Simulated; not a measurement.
**C₃₂F: geometry relaxation (part 1 of 5)**

System: C₃₂F (slab, 33 atoms in the cell).
Method: DFT PBE, scalar-relativistic, plane waves, PAW, PAW set soft_1, spin-polarised.

The structure derives from an entry of the Crystallography Open Database. The input holds or restrains some coordinates. Forces given for the steps count only the free coordinates. Figures and captions count atoms from 1; the log counts them from 0 in places.

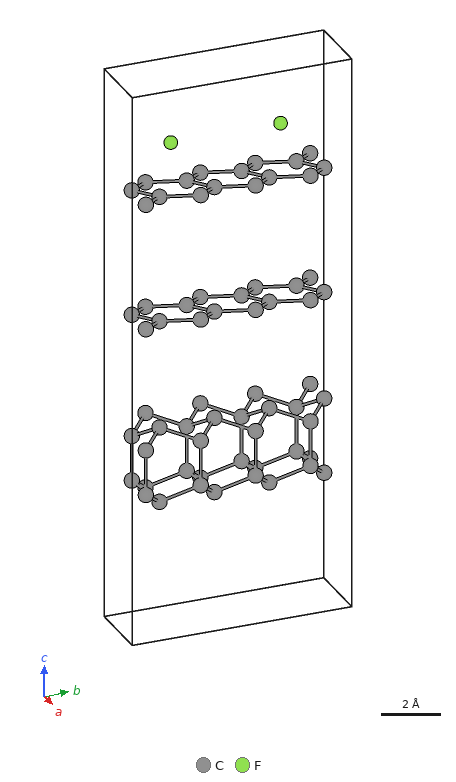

**Figure 1.** The structure as given in the input (ball-and-stick view of the 1 × 2 repeat of the cell, with the vacuum cut short, seen slightly off an axis). An atom can appear more than once, as a periodic image.

## The input
```yaml
crystal:
  lattice:
    - [5.0231639016, 0.0, 0.0]
    - [-2.5115819508, 4.3501875461, 0.0]
    - [0.0, 0.0, 26.2378626664]
  atoms:
    - { symbol: C, position: [0.1666666667, 0.3333333333, 0.1524514421] }
    - { symbol: C, position: [0.1666666667, 0.8333333333, 0.1524514421] }
    - { symbol: C, position: [0.6666666667, 0.3333333333, 0.1524514421] }
    - { symbol: C, position: [0.6666666667, 0.8333333333, 0.1524514421] }
    - { symbol: C, position: [0.3333333333, 0.1666666667, 0.1724405021] }
    - { symbol: C, position: [0.3333333333, 0.6666666667, 0.1724405021] }
    - { symbol: C, position: [0.8333333333, 0.1666666667, 0.1724405021] }
    - { symbol: C, position: [0.8333333333, 0.6666666667, 0.1724405021] }
    - { symbol: C, position: [0.3333333333, 0.1666666667, 0.2321134889] }
    - { symbol: C, position: [0.3333333333, 0.6666666667, 0.2321134889] }
    - { symbol: C, position: [0.8333333333, 0.1666666667, 0.2321134889] }
    - { symbol: C, position: [0.8333333333, 0.6666666667, 0.2321134889] }
    - { symbol: C, position: [0.1666666667, 0.3333333333, 0.2521025489] }
    - { symbol: C, position: [0.1666666667, 0.8333333333, 0.2521025489] }
    - { symbol: C, position: [0.6666666667, 0.3333333333, 0.2521025489] }
    - { symbol: C, position: [0.6666666667, 0.8333333333, 0.2521025489] }
    - { symbol: C, position: [0.1666666667, 0.3333333333, 0.3947264766] }
    - { symbol: C, position: [0.1666666667, 0.8333333333, 0.3947264766] }
    - { symbol: C, position: [0.6666666667, 0.3333333333, 0.3947264766] }
    - { symbol: C, position: [0.6666666667, 0.8333333333, 0.3947264766] }
    - { symbol: C, position: [0.3333333333, 0.1666666667, 0.3947671926] }
    - { symbol: C, position: [0.3333333333, 0.6666666667, 0.3947671926] }
    - { symbol: C, position: [0.8333333333, 0.1666666667, 0.3947671926] }
    - { symbol: C, position: [0.8333333333, 0.6666666667, 0.3947671926] }
    - { symbol: C, position: [0.3333333333, 0.1666666667, 0.5617021041] }
    - { symbol: C, position: [0.3333333333, 0.6666666667, 0.5617021041] }
    - { symbol: C, position: [0.8333333333, 0.1666666667, 0.5617021041] }
    - { symbol: C, position: [0.8333333333, 0.6666666667, 0.5617021041] }
    - { symbol: C, position: [0.1666666667, 0.3333333333, 0.5616720293] }
    - { symbol: C, position: [0.1666666667, 0.8333333333, 0.5616720293] }
    - { symbol: C, position: [0.6666666667, 0.3333333333, 0.5616720293] }
    - { symbol: C, position: [0.6666666667, 0.8333333333, 0.5616720293] }
    - { symbol: F, position: [0.4166666667, 0.5, 0.6203959093], spin: 1.0 }
basis:
  ecutwfc: 420
kpoints:
  mp_grid: { grid: [6, 6, 1] }
hamiltonian:
  xc: pbe
  pseudopotentials: { kind: paw, paw: { folder: soft_1 } }
scf:
  occupations: { method: gaussian, width: 0.05 }
output:
  forces: true
  eigenvalues: true
  populations: true
  write_density: true
  write_potential: true
  elf: true
  volumetric_format: npy
magnetization:
  spin_polarized: true
relax:
  adjacent_minimum: "off"
  f_tol: 0.025
  max_steps: 16
  constraints:
    - { sites: [0, 1, 2, 3, 4, 5, 6, 7, 8, 9, 10, 11, 12, 13, 14, 15, 16, 17, 18, 19, 20, 21, 22, 23, 24, 25, 26, 27, 28, 29, 30, 31] }
    - { sites: [32], fix: xy }
efield:
  axis: 3
  dipole_correction: true
  ramp_width: 0.04
```

Run as:
```bash
dft run input.yaml --threads 4 --pin off --max-ram 12288MiB --backend cpu --events-out ev --progress --plain --runs-dir out
```

## Output
```
Engine: dft, x86_64-unknown-linux-gnu
Pseudopotentials: kind: paw
Pseudopotential: C, paw, valence charge 4, recommended cutoff 420 eV (normal), [file]
Pseudopotential: F, paw, valence charge 7, recommended cutoff 420 eV (normal), [file]
Functional definition: PBE
  parameter kappa = 0.804
  parameter beta = 0.06672455060314922
  exchange = pbe_x(kappa = kappa, mu = beta*pi^2/3)
  correlation = pbe_c(beta = beta)
Crystal: 33 atoms, lattice volume = 573.342 Å³
Basis set: ecut = 420 eV, 11313 PW (Γ), exchange–correlation on 72×72×360 points (8 copies of the dense FFT grid, shifted against one another)
Bands: 101, of which v1, the nominal top of the filled ones, is band 68 counted from 1 (67 counted from 0)
Symmetry: 1 space group operations
k-points: 20 of 36 (time reversal used)
Non-local potential: C, projectors of the file, l = 0: 2, l = 1: 2, l = 2: 1
Non-local potential: F, projectors of the file, l = 0: 2, l = 1: 2, l = 2: 1
PAW form: soft (Blöchl's): semilocal exchange-correlation on the pseudo side does not see the compensation charge
PAW one-centre angular grid: C, 110 points (default); XC on 64 Gauss nodes
PAW one-centre angular grid: F, 110 points (default); XC on 64 Gauss nodes
Starting moments: Σ|m| = 1 μB on 1 of 33 sites
Initial wavefunctions: pseudopotential atomic-orbital guess
Functional: x = pbe(κ = 0.804, μ = 0.2195149727645171), c = pbe(β = 0.06672455060314922)
```

Run time: the PBE relaxation behind this (33 atoms in its input) took 8.8 min (wall time) on 4 threads of Intel Xeon Platinum 8488C (Sapphire Rapids), with a peak memory of 2.6 GiB. The host was shared, and the program was a development build.
